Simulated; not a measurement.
# RbLaTa2O7 (P4/mmm): the equilibrium volume, part 2 of 2

At what volume is RbLaTa2O7 (P4/mmm) free of pressure?

DFT PBEsol, scalar-relativistic, plane waves, PAW. Earlier steps stand in the parts before.

### 4 Relaxing cell and atoms

The input, input.yaml:

```yaml
crystal:
  lattice:
    - [3.8730296604, 0.0, 0.0]
    - [0.0, 3.8730296604, 0.0]
    - [0.0, 0.0, 11.2049632443]
  atoms:
    - { symbol: La, position: [0.5, 0.5, 0.0] }
    - { symbol: O, position: [0.0, 0.0, 0.0] }
    - { symbol: O, position: [0.0, 0.5, 0.1632277816] }
    - { symbol: O, position: [0.5, 0.0, 0.1632277816] }
    - { symbol: O, position: [0.0, 0.5, 0.8367722184] }
    - { symbol: O, position: [0.5, 0.0, 0.8367722184] }
    - { symbol: O, position: [0.0, 0.0, 0.3613249923] }
    - { symbol: O, position: [0.0, 0.0, 0.6386750077] }
    - { symbol: Rb, position: [0.5, 0.5, 0.5] }
    - { symbol: Ta, position: [0.0, 0.0, 0.2015896894] }
    - { symbol: Ta, position: [0.0, 0.0, 0.7984103106] }
basis:
  ecutwfc: 420
kpoints:
  mp_grid: { grid: [6, 6, 4] }
hamiltonian:
  xc: pbesol
scf:
  occupations: { method: gaussian, width: 0.02 }
output:
  forces: true
  stress: true
  eigenvalues: true
relax:
  adjacent_minimum: "off"
  f_tol: 0.005
  max_steps: 80
  cell: { stress_tol: 0.05 }
```

Command:

```console
$ dft run input.yaml --threads 8 --pin off --max-ram 14336MiB --backend cpu --events-out ev --progress --plain --runs-dir out
```

The log of the run:

```text
Warning: RAYON_NUM_THREADS=8 ignored (pool sized by the plan → 8); use --threads N
[... 9 set-up lines as earlier in the session ...]
Crystal: 11 atoms, lattice volume = 168.078 Å³
Basis set: ecut = 420 eV, 3309 PW (Γ), exchange–correlation on 54×54×150 points (8 copies of the dense FFT grid, shifted against one another)
Bands: 55, of which v1, the nominal top of the filled ones, is band 44 counted from 1 (43 counted from 0)
[... 1 set-up line as earlier in the session ...]
Space group: P4/mmm (ITA 123), of the structure as read, at distance tolerance 5.5e-5 Å
k-points: 30 of 144
[... 16 set-up lines as earlier in the session ...]
SCF iter   1: F=—  HF=-32932.267657 eV  |F-HF|=—  |Δ(HF+E_count)|=         —  Δρ=1.61e-2  dr2=4.09e-1  ethr=1.77e-3  ⟨swp⟩=7.2  Hψ=6671  notcnv=0  defer=7
preconditioner: auto → Resta (q_TF=auto, 2.449 Å⁻¹)  ε∞=5.1  [insulator: Δε(μ)=2.052 eV  Ē_g=11.789 eV  σ=0.020 eV  W_gap=1.00  n_scr=48 (ndim 8)  ℏωp=24.0 eV  f_vac=0.104  D(μ)=0.00/eV (n_scr^D=0)  ε∞_Penn≈5.1]
SCF iter   2: F=—  HF=-32932.191260 eV  |F-HF|=—  |Δ(HF+E_count)|=   7.64e-2  Δρ=5.62e-3  dr2=4.67e-2  ethr=4.65e-4  ⟨swp⟩=2.0  Hψ=3080  notcnv=0  defer=94
SCF iter   3: F=—  HF=-32932.183001 eV  |F-HF|=—  |Δ(HF+E_count)|=   8.26e-3  Δρ=1.31e-3  dr2=2.24e-3  ethr=5.30e-5  ⟨swp⟩=2.2  Hψ=2676  notcnv=0  defer=94
SCF iter   4: F=—  HF=-32932.183216 eV  |F-HF|=—  |Δ(HF+E_count)|=   2.15e-4  Δρ=6.74e-4  dr2=5.62e-4  ethr=2.55e-6  ⟨swp⟩=2.1  Hψ=2779  notcnv=0  defer=94
SCF iter   5: F=—  HF=-32932.183366 eV  |F-HF|=—  |Δ(HF+E_count)|=   1.50e-4  Δρ=1.25e-4  dr2=2.27e-5  ethr=6.38e-7  ⟨swp⟩=2.0  Hψ=2847  notcnv=0  defer=94
SCF iter   6: F=—  HF=-32932.183222 eV  |F-HF|=—  |Δ(HF+E_count)|=   1.43e-4  Δρ=1.01e-4  dr2=1.55e-5  ethr=2.58e-8  ⟨swp⟩=2.0  Hψ=2808  notcnv=0  defer=94
SCF iter   7: F=—  HF=-32932.183221 eV  |F-HF|=—  |Δ(HF+E_count)|=   1.64e-6  Δρ=2.00e-5  dr2=1.02e-6  ethr=1.76e-8  ⟨swp⟩=2.0  Hψ=2460  notcnv=0  defer=94
SCF iter   8: F=-32932.183221 eV  HF=-32932.183221 eV  |F-HF|=7.05e-8  |Δ(HF+E_count)|=   4.94e-7  Δρ=6.35e-6  dr2=9.09e-8  ethr=1.14e-10  ⟨swp⟩=10.5  Hψ=8127  notcnv=0
SCF 1 converged in 8 iterations: F = -32932.183221 eV  dr2 = 9.09e-8
relax step   1: F+E_penalty+E_count = -32932.18322113 eV  Δ(F+E_penalty+E_count) = +0.000e0 eV  max|allowed force component| = 2.593e-2 eV/Å  Δτ_max = 0.0000 Å  P = -0.291 GPa  Ω = 168.078 Å³  (8 SCF iters, dr2 threshold 1.00e-7 eV, accepted)
Crystal: 11 atoms, lattice volume = 166.837 Å³
Basis set: ecut = 420 eV, 3301 PW (Γ), exchange–correlation on 54×54×150 points (8 copies of the dense FFT grid, shifted against one another)
Initial density: handed on by an earlier stage of this run
Initial wavefunctions: those handed on with the density
iter 1 solved again at ethr=5.76e-6 eV; its pass at ethr=3.10e-3 eV (dr2=5.07e-3 eV) is discarded
SCF iter   1: F=—  HF=-32932.188415 eV  |F-HF|=—  |Δ(HF+E_count)|=         —  Δρ=2.95e-3  dr2=4.90e-3  ethr=5.76e-6  ⟨swp⟩=2.4  Hψ=7676  notcnv=0
preconditioner: auto → Resta (q_TF=auto, 2.452 Å⁻¹)  ε∞=5.0  [insulator: Δε(μ)=2.282 eV  Ē_g=11.970 eV  σ=0.020 eV  W_gap=1.00  n_scr=48 (ndim 8)  ℏωp=24.1 eV  f_vac=0.093  D(μ)=0.00/eV (n_scr^D=0)  ε∞_Penn≈5.0]
SCF iter   2: F=—  HF=-32932.187502 eV  |F-HF|=—  |Δ(HF+E_count)|=   9.13e-4  Δρ=1.40e-3  dr2=1.28e-3  ethr=5.56e-6  ⟨swp⟩=2.0  Hψ=2511  notcnv=0
SCF iter   3: F=—  HF=-32932.187400 eV  |F-HF|=—  |Δ(HF+E_count)|=   1.02e-4  Δρ=6.62e-4  dr2=4.76e-4  ethr=1.46e-6  ⟨swp⟩=2.0  Hψ=2508  notcnv=0
SCF iter   4: F=—  HF=-32932.187363 eV  |F-HF|=—  |Δ(HF+E_count)|=   3.72e-5  Δρ=1.08e-4  dr2=2.01e-5  ethr=5.41e-7  ⟨swp⟩=2.0  Hψ=2516  notcnv=0
SCF iter   5: F=—  HF=-32932.187369 eV  |F-HF|=—  |Δ(HF+E_count)|=   6.65e-6  Δρ=6.50e-5  dr2=6.52e-6  ethr=2.28e-8  ⟨swp⟩=2.0  Hψ=2790  notcnv=0
SCF iter   6: F=—  HF=-32932.187369 eV  |F-HF|=—  |Δ(HF+E_count)|=   3.03e-7  Δρ=2.12e-5  dr2=1.03e-6  ethr=7.41e-9  ⟨swp⟩=2.0  Hψ=2559  notcnv=0
SCF iter   7: F=-32932.187370 eV  HF=-32932.187370 eV  |F-HF|=5.37e-8  |Δ(HF+E_count)|=   6.68e-7  Δρ=1.11e-5  dr2=2.05e-7  ethr=3.22e-10  ⟨swp⟩=7.5  Hψ=7582  notcnv=0
SCF 2 converged in 7 iterations: F = -32932.187370 eV  dr2 = 2.05e-7
relax step   2: F+E_penalty+E_count = -32932.18736952 eV  Δ(F+E_penalty+E_count) = -4.148e-3 eV  max|allowed force component| = 4.257e-2 eV/Å  Δτ_max = 0.0237 Å  P = +0.116 GPa  Ω = 166.837 Å³  energy of the carried Pulay correction = +4.215e-3 eV  (7 SCF iters, dr2 threshold 2.84e-7 eV, rejected (line search))
Crystal: 11 atoms, lattice volume = 167.417 Å³
iter 1 solved again at ethr=1.83e-6 eV; its pass at ethr=3.10e-3 eV (dr2=1.61e-3 eV) is discarded
SCF iter   1: F=—  HF=-32932.186583 eV  |F-HF|=—  |Δ(HF+E_count)|=         —  Δρ=1.65e-3  dr2=1.54e-3  ethr=1.83e-6  ⟨swp⟩=2.9  Hψ=7729  notcnv=0
preconditioner: auto → Resta (q_TF=auto, 2.451 Å⁻¹)  ε∞=5.0  [insulator: Δε(μ)=2.276 eV  Ē_g=11.978 eV  σ=0.020 eV  W_gap=1.00  n_scr=48 (ndim 8)  ℏωp=24.0 eV  f_vac=0.097  D(μ)=0.00/eV (n_scr^D=0)  ε∞_Penn≈5.0]
SCF iter   2: F=—  HF=-32932.186303 eV  |F-HF|=—  |Δ(HF+E_count)|=   2.80e-4  Δρ=7.77e-4  dr2=4.03e-4  ethr=1.75e-6  ⟨swp⟩=2.0  Hψ=2514  notcnv=0
SCF iter   3: F=—  HF=-32932.186266 eV  |F-HF|=—  |Δ(HF+E_count)|=   3.70e-5  Δρ=3.72e-4  dr2=1.21e-4  ethr=4.58e-7  ⟨swp⟩=2.0  Hψ=2504  notcnv=0
SCF iter   4: F=—  HF=-32932.186260 eV  |F-HF|=—  |Δ(HF+E_count)|=   6.04e-6  Δρ=5.41e-5  dr2=4.54e-6  ethr=1.37e-7  ⟨swp⟩=2.0  Hψ=2517  notcnv=0
SCF iter   5: F=—  HF=-32932.186166 eV  |F-HF|=—  |Δ(HF+E_count)|=   9.35e-5  Δρ=3.55e-5  dr2=1.86e-6  ethr=5.16e-9  ⟨swp⟩=2.0  Hψ=2822  notcnv=0
SCF iter   6: F=—  HF=-32932.186166 eV  |F-HF|=—  |Δ(HF+E_count)|=   1.95e-7  Δρ=1.11e-5  dr2=2.40e-7  ethr=2.11e-9  ⟨swp⟩=2.0  Hψ=2550  notcnv=0
SCF iter   7: F=—  HF=-32932.186166 eV  |F-HF|=—  |Δ(HF+E_count)|=   1.48e-7  Δρ=2.81e-6  dr2=1.68e-8  ethr=2.73e-10  ⟨swp⟩=2.0  Hψ=2426  notcnv=0
SCF iter   8: F=—  HF=-32932.186166 eV  |F-HF|=—  |Δ(HF+E_count)|=   1.42e-8  Δρ=1.07e-6  dr2=2.51e-9  ethr=1.91e-11  ⟨swp⟩=2.0  Hψ=2596  notcnv=0
SCF iter   9: F=—  HF=-32932.186166 eV  |F-HF|=—  |Δ(HF+E_count)|=   2.31e-9  Δρ=6.26e-7  dr2=5.29e-10  ethr=2.85e-12  ⟨swp⟩=2.0  Hψ=2562  notcnv=0
SCF iter  10: F=-32932.186166 eV  HF=-32932.186166 eV  |F-HF|=7.28e-12  |Δ(HF+E_count)|=  5.09e-11  Δρ=2.40e-7  dr2=8.95e-11  ethr=1.00e-12  ⟨swp⟩=3.8  Hψ=7397  notcnv=0
SCF 3 converged in 10 iterations: F = -32932.186166 eV  dr2 = 8.95e-11
relax step   3: F+E_penalty+E_count = -32932.18616612 eV  Δ(F+E_penalty+E_count) = -2.945e-3 eV  max|allowed force component| = 7.242e-3 eV/Å  Δτ_max = 0.0102 Å  P = +0.020 GPa  Ω = 167.417 Å³  energy of the carried Pulay correction = +2.241e-3 eV  (10 SCF iters, accepted)
Crystal: 11 atoms, lattice volume = 167.415 Å³
iter 1 solved again at ethr=1.11e-8 eV; its pass at ethr=3.10e-3 eV (dr2=9.80e-6 eV) is discarded
SCF iter   1: F=—  HF=-32932.186268 eV  |F-HF|=—  |Δ(HF+E_count)|=         —  Δρ=1.34e-4  dr2=1.00e-5  ethr=1.11e-8  ⟨swp⟩=2.1  Hψ=6819  notcnv=0
preconditioner: auto → Resta (q_TF=auto, 2.451 Å⁻¹)  ε∞=5.0  [insulator: Δε(μ)=2.282 eV  Ē_g=11.975 eV  σ=0.020 eV  W_gap=1.00  n_scr=48 (ndim 8)  ℏωp=24.0 eV  f_vac=0.096  D(μ)=0.00/eV (n_scr^D=0)  ε∞_Penn≈5.0]
SCF iter   2: F=—  HF=-32932.186182 eV  |F-HF|=—  |Δ(HF+E_count)|=   8.62e-5  Δρ=6.54e-5  dr2=2.87e-6  ethr=1.11e-8  ⟨swp⟩=2.0  Hψ=2782  notcnv=0
SCF iter   3: F=—  HF=-32932.186181 eV  |F-HF|=—  |Δ(HF+E_count)|=   8.93e-7  Δρ=3.20e-5  dr2=9.61e-7  ethr=3.26e-9  ⟨swp⟩=2.0  Hψ=2514  notcnv=0
SCF iter   4: F=—  HF=-32932.186181 eV  |F-HF|=—  |Δ(HF+E_count)|=   1.04e-7  Δρ=5.13e-6  dr2=5.54e-8  ethr=1.09e-9  ⟨swp⟩=2.0  Hψ=2534  notcnv=0
SCF iter   5: F=—  HF=-32932.186181 eV  |F-HF|=—  |Δ(HF+E_count)|=   2.55e-9  Δρ=3.80e-6  dr2=2.20e-8  ethr=6.29e-11  ⟨swp⟩=2.0  Hψ=2598  notcnv=0
SCF iter   6: F=-32932.186181 eV  HF=-32932.186181 eV  |F-HF|=1.82e-10  |Δ(HF+E_count)|=   3.57e-9  Δρ=7.93e-7  dr2=1.37e-9  ethr=3.72e-12  ⟨swp⟩=4.0  Hψ=7299  notcnv=0
SCF 4 converged in 6 iterations: F = -32932.186181 eV  dr2 = 1.37e-9
relax step   4: F+E_penalty+E_count = -32932.18618085 eV  Δ(F+E_penalty+E_count) = -1.473e-5 eV  max|allowed force component| = 3.121e-3 eV/Å  Δτ_max = 0.0009 Å  P = -0.009 GPa  Ω = 167.415 Å³  energy of the carried Pulay correction = +2.248e-3 eV  (6 SCF iters, dr2 threshold 3.28e-9 eV, accepted)
Initial wavefunctions: pseudopotential atomic-orbital guess (no wavefunctions were taken with the density)
iter 1 solved again at ethr=4.37e-8 eV; its pass at ethr=3.10e-3 eV (dr2=3.85e-5 eV) is discarded
SCF iter   1: F=—  HF=-32932.184569 eV  |F-HF|=—  |Δ(HF+E_count)|=         —  Δρ=2.64e-5  dr2=1.90e-7  ethr=4.37e-8  ⟨swp⟩=4.4  Hψ=12495  notcnv=0
preconditioner: auto → Resta (q_TF=auto, 2.451 Å⁻¹)  ε∞=5.0  [insulator: Δε(μ)=2.282 eV  Ē_g=11.975 eV  σ=0.020 eV  W_gap=1.00  n_scr=48 (ndim 8)  ℏωp=24.0 eV  f_vac=0.097  D(μ)=0.00/eV (n_scr^D=0)  ε∞_Penn≈5.0]
SCF iter   2: F=—  HF=-32932.184489 eV  |F-HF|=—  |Δ(HF+E_count)|=   7.97e-5  Δρ=1.30e-5  dr2=8.23e-8  ethr=2.16e-10  ⟨swp⟩=3.0  Hψ=3514  notcnv=0
SCF iter   3: F=—  HF=-32932.184489 eV  |F-HF|=—  |Δ(HF+E_count)|=   4.16e-8  Δρ=6.60e-6  dr2=1.41e-8  ethr=9.35e-11  ⟨swp⟩=2.0  Hψ=2516  notcnv=0
SCF iter   4: F=—  HF=-32932.184490 eV  |F-HF|=—  |Δ(HF+E_count)|=   1.57e-8  Δρ=1.41e-6  dr2=2.21e-9  ethr=1.61e-11  ⟨swp⟩=2.0  Hψ=2546  notcnv=0
SCF iter   5: F=—  HF=-32932.184490 eV  |F-HF|=—  |Δ(HF+E_count)|=  7.28e-11  Δρ=3.17e-7  dr2=2.35e-10  ethr=2.51e-12  ⟨swp⟩=2.0  Hψ=2588  notcnv=0
SCF iter   6: F=-32932.184490 eV  HF=-32932.184490 eV  |F-HF|=0.00e0  |Δ(HF+E_count)|=    0.00e0  Δρ=1.30e-7  dr2=4.22e-11  ethr=1.00e-12  ⟨swp⟩=5.3  Hψ=5779  notcnv=0
SCF 5 converged in 6 iterations: F = -32932.184490 eV  dr2 = 4.22e-11
relax step   5: F+E_penalty+E_count = -32932.18448951 eV  Δ(F+E_penalty+E_count) = +1.691e-3 eV  max|allowed force component| = 3.207e-3 eV/Å  Δτ_max = 0.0000 Å  P = -0.032 GPa  Ω = 167.415 Å³  stress off target by 3.72e-2 GPa  SCF on the basis re-selected at this cell (its energy is not comparable with the rows above)  (6 SCF iters)
basis re-selected at this cell: Δ(F+E_penalty+E_count) = +1.691e-3 eV, ΔP = -0.023 GPa vs the last step (what re-selecting the basis moved, of the pressure what is left beyond the Pulay correction that the steps carried, after the strain that the cell walked since its last selection, with what the two solves' SCF thresholds leave and, on support functions, any second-order correction that the steps lacked; it is no measure of the basis error at this ecutwfc). This SCF's stress stands 3.72e-2 GPa from its target on what of the cell is left free (relax.cell.stress_tol is 5.00e-2 GPa) and its largest allowed force component is 3.21e-3 eV/Å (relax.f_tol is 5.00e-3 eV/Å): within both
SCF converged after 6 iterations
Free energy (F): -32932.184490 eV
Harris-Foulkes:  -32932.184490 eV  (|F-HF|=0.00e0)
Internal energy: -32932.184490 eV  (E = F + TS)
E sigma→0 (E₀):  -32932.184490 eV
Fermi energy:    8.810482 eV
--- Per-component energies (eV) ---
  E_band       = -576.599108
  E_kinetic    = 2336.802774
  E_local      = -7736.252882  (includes V_loc(G=0)·N_el)
  E_nonlocal   = 646.140452
  E_hartree    = 3053.841474
  E_xc         = -1211.344774
  E_vxc        = -1345.059831  (∫ρ·V_xc dr)
  E_paw        = -25511.450546  (= ΣΔE_a)
  E_vpaw       = -585.929506  (= ΣTr[D̂ρ^β])
  E_aug_tail   = 0.017350  (compensation charges beyond the density's cutoff)
  E_ewald      = -4510.905826
  E_core_change = 0.967488  (= ΣΔE_core)
  E_smearing   = -0.000000  (= −TS)
  E_closure    = 0.000000  (closes the sum)
  Σ components = -32932.184490   (vs F -32932.184490, Δ=0.00e0)
--- Forces (eV/Å), atoms counted from 1 ---
  atom   1  La    -0.00000000     0.00000000     0.00000000
  atom   2  O     -0.00000000    -0.00000000     0.00000000
  atom   3  O     -0.00000000    -0.00000000    -0.00072174
  atom   4  O      0.00000000     0.00000000    -0.00072174
  atom   5  O      0.00000000     0.00000000     0.00072174
  atom   6  O     -0.00000000    -0.00000000     0.00072174
  atom   7  O     -0.00000000     0.00000000    -0.00182739
  atom   8  O      0.00000000    -0.00000000     0.00182739
  atom   9  Rb    -0.00000000    -0.00000000     0.00000000
  atom  10  Ta     0.00000000     0.00000000     0.00320667
  atom  11  Ta    -0.00000000    -0.00000000    -0.00320667
  max |Σ_I F_I| component: 8.67e-19 eV/Å
--- Stress (GPa, compression-positive) ---
       -0.037160       0.000000       0.000000
        0.000000      -0.037160      -0.000000
        0.000000      -0.000000      -0.021862
  P = ⅓ Tr σ = -0.0321 GPa (-0.321 kbar)
--- Band table (eV; the first three rows and the last of 30) ---
  k-point 0: bands = ["-59.3164", "-59.3164", "-25.9996", "-25.9996", "-25.9991", "-25.9991", "-25.9955", "-25.9835", "-22.7528", "-16.7652", "-10.6826", "-10.2784", "-9.6386", "-9.6041", "-8.1167", "-7.7017", "-7.4117", "-6.2627", "-6.2627", "-5.8741", "-0.8802", "-0.6093", "-0.6093", "3.5438", "3.6677", "3.6677", "3.8633", "3.8633", "4.3416", "4.6345", "5.2941", "5.5499", "5.7034", "5.7034", "5.8053", "5.8053", "5.9611", "6.6519", "6.6519", "6.7132", "6.7132", "7.4098", "7.4098", "7.5901", "9.9514", "10.0112", "12.0914", "12.2031", "12.2767", "12.2767", "12.3189", "12.3368", "12.4627", "12.4627", "12.6946"]
  k-point 1: bands = ["-59.3164", "-59.3164", "-25.9996", "-25.9996", "-25.9991", "-25.9991", "-25.9955", "-25.9836", "-22.7528", "-16.7652", "-10.6825", "-10.2785", "-9.6386", "-9.6041", "-8.1069", "-7.7298", "-7.3929", "-6.2627", "-6.2627", "-5.8740", "-0.8788", "-0.6092", "-0.6092", "3.4835", "3.6680", "3.6680", "3.8625", "3.8625", "4.3737", "4.6347", "5.2937", "5.5636", "5.7086", "5.7086", "5.8016", "5.8016", "6.0985", "6.6431", "6.6431", "6.7209", "6.7209", "7.4097", "7.4097", "7.4308", "9.9515", "10.0111", "12.0898", "12.2030", "12.2768", "12.2768", "12.3362", "12.3389", "12.4631", "12.4631", "12.7001"]
  k-point 2: bands = ["-59.3164", "-59.3164", "-25.9996", "-25.9996", "-25.9991", "-25.9991", "-25.9954", "-25.9836", "-22.7528", "-16.7651", "-10.6825", "-10.2786", "-9.6386", "-9.6041", "-8.0961", "-7.7565", "-7.3766", "-6.2627", "-6.2627", "-5.8740", "-0.8773", "-0.6092", "-0.6092", "3.4294", "3.6684", "3.6684", "3.8617", "3.8617", "4.4003", "4.6349", "5.2935", "5.5703", "5.7143", "5.7143", "5.7976", "5.7976", "6.2872", "6.6357", "6.6357", "6.7275", "6.7275", "7.2282", "7.4099", "7.4099", "9.9517", "10.0109", "12.0885", "12.2030", "12.2769", "12.2769", "12.3357", "12.3539", "12.4636", "12.4636", "12.7057"]
  k-point 29: bands = ["-59.3146", "-59.3146", "-26.1193", "-26.1193", "-26.1186", "-26.1186", "-25.9776", "-25.9693", "-22.6319", "-16.6848", "-9.3456", "-9.3456", "-8.8917", "-8.8917", "-8.2504", "-7.7349", "-7.3387", "-6.6220", "-6.1307", "-6.1307", "-1.0873", "-1.0873", "-0.8017", "1.9001", "2.1238", "2.2231", "2.3554", "2.3652", "3.1048", "4.1235", "4.1235", "4.2514", "4.2514", "4.3379", "6.2009", "6.5215", "6.5215", "6.6654", "6.6654", "6.9207", "6.9323", "6.9610", "7.6647", "7.6647", "11.8598", "11.8598", "12.0702", "12.1693", "12.3288", "12.3551", "12.3551", "13.1254", "13.2547", "13.2547", "13.4131"]
--- Relaxed structure (4 steps of the walk, 3 accepted, 1 SCFs on fresh bases) ---
  F+E_penalty+E_count = -32932.18448951 eV   max|allowed force component| = 3.207e-3 eV/Å   (the final SCF, on the basis selected at the relaxed cell)
  cell:  # Å, volume = 167.4154 Å³
    - [3.8705177455495496, -4.054853823065198e-34, 2.7032358820434656e-34]
    - [-3.3790448525543316e-34, 3.8705177455495496, -2.1963791541603157e-34]
    - [5.865497043955311e-34, -6.35428846428492e-34, 11.175247501123021]
  atoms:
    - { symbol: La, position: [0.49999999999999994, 0.49999999999999994, 1.0742616365603444e-36] }
    - { symbol: O, position: [-2.0370775085697737e-34, -2.962235218937267e-36, 0.0] }
    - { symbol: O, position: [-8.275385951979702e-35, 0.49999999999999994, 0.16370892593906763] }
    - { symbol: O, position: [0.49999999999999994, -2.6708678203532557e-37, 0.16370892593906763] }
    - { symbol: O, position: [-8.275385951979702e-35, 0.49999999999999994, 0.8362910740609323] }
    - { symbol: O, position: [0.49999999999999994, -2.6708678203532023e-37, 0.8362910740609323] }
    - { symbol: O, position: [1.0372127557395884e-34, -2.670867820353309e-37, 0.3623145351553966] }
    - { symbol: O, position: [9.75054377375003e-35, -6.5557664681397755e-37, 0.6376854648446033] }
    - { symbol: Rb, position: [0.49999999999999994, 0.49999999999999994, 0.5] }
    - { symbol: Ta, position: [1.359162694531015e-35, -2.6708678203532557e-37, 0.20223487392462147] }
    - { symbol: Ta, position: [2.291538369999794e-35, -2.670867820353416e-37, 0.7977651260753785] }
```

Wall time 18 s (8 threads of Arm Neoverse V1, shared host); peak memory 0.89 GiB.

How the relaxation went:

| step | energy from step 1 (meV/atom) | largest force component (eV/Å) | pressure (GPa) | volume (Å³/atom) |
| --- | --- | --- | --- | --- |
| 1 | 0.0 | 0.026 | -0.29 | 15.280 |
| 2 | -0.4 | 0.043 | 0.12 | 15.167 |
| 3 | -0.3 | 0.007 | 0.02 | 15.220 |
| 4 | -0.3 | 0.003 | -0.01 | 15.220 |
| 5 | -0.1 | 0.003 | -0.03 | 15.220 |

Step 1 is the start. Step 2 was tried and not accepted. Step 5 repeats the geometry before it on a plane-wave basis chosen anew for the final cell, which shifts the energy by +0.2 meV/atom. The run keeps the 16 symmetry operations that it found, so it can't reach a distortion that breaks them.

Read off: volume 15.220 Å³/atom, pressure -0.03 GPa, gap on the mesh 2.28 eV.

### 5 Pressure against volume so far

| step | level | mesh | relaxed | volume (Å³/atom) | pressure (GPa) |
| --- | --- | --- | --- | --- | --- |
| 2 | PBEsol | 6×6×2 | nothing | 15.886 | -6.66 |
| 3 | PBEsol | 6×6×2 | all | 15.280 | -0.29 |
| 4 | PBEsol | 6×6×4 | all | 15.220 | -0.03 |

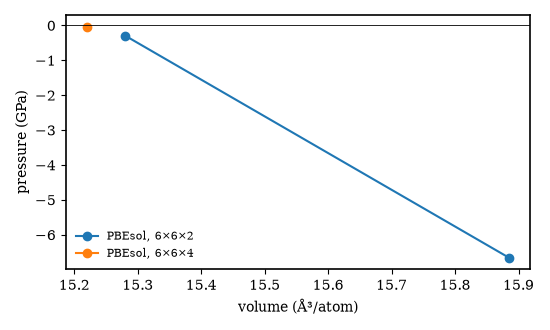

Pressure against volume, run by run.

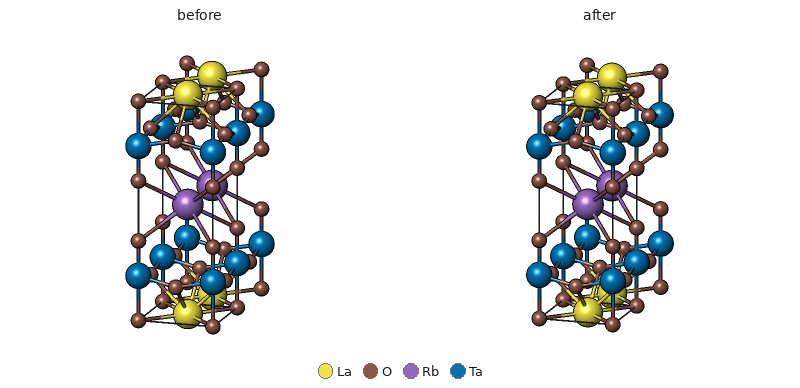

Before and after, drawn at the same scale.

How the cell compares, before and after:

| cell as typed | before | after | change |
| --- | --- | --- | --- |
| a (Å) | 3.923 | 3.871 | -1.3 % |
| b (Å) | 3.923 | 3.871 | -1.3 % |
| c (Å) | 11.352 | 11.175 | -1.6 % |
| volume (Å³/atom) | 15.886 | 15.220 | -4.2 % |
| shortest distance (Å) | 1.808 | 1.789 | -1.1 % |
| space group | P4/mmm | P4/mmm | same |

### 6 Summary of results

What follows sums up all 2 parts. Changes of volume or cell count from the first structure of part 1.

| quantity | value |
| --- | --- |
| volume | 15.220 Å³/atom |
| pressure | -0.03 GPa |
| conventional cell | a = 3.871 Å, b = 3.871 Å, c = 11.175 Å, α = 90.00°, β = 90.00°, γ = 90.00° |
| gap on the mesh | 2.28 eV |

What this shows: Over the 3 runs shown the cell moved from 15.89 to 15.22 Å³/atom, a change of -4.2 %, where the pressure is zero within 0.03 GPa. Spin–orbit coupling is left out, though the cell holds Ta; in elements this heavy it can shift levels and gaps by tenths of an eV.

These are semilocal Kohn-Sham gaps, which aren't the measured quantity. Such gaps usually fall short of the measured ones.
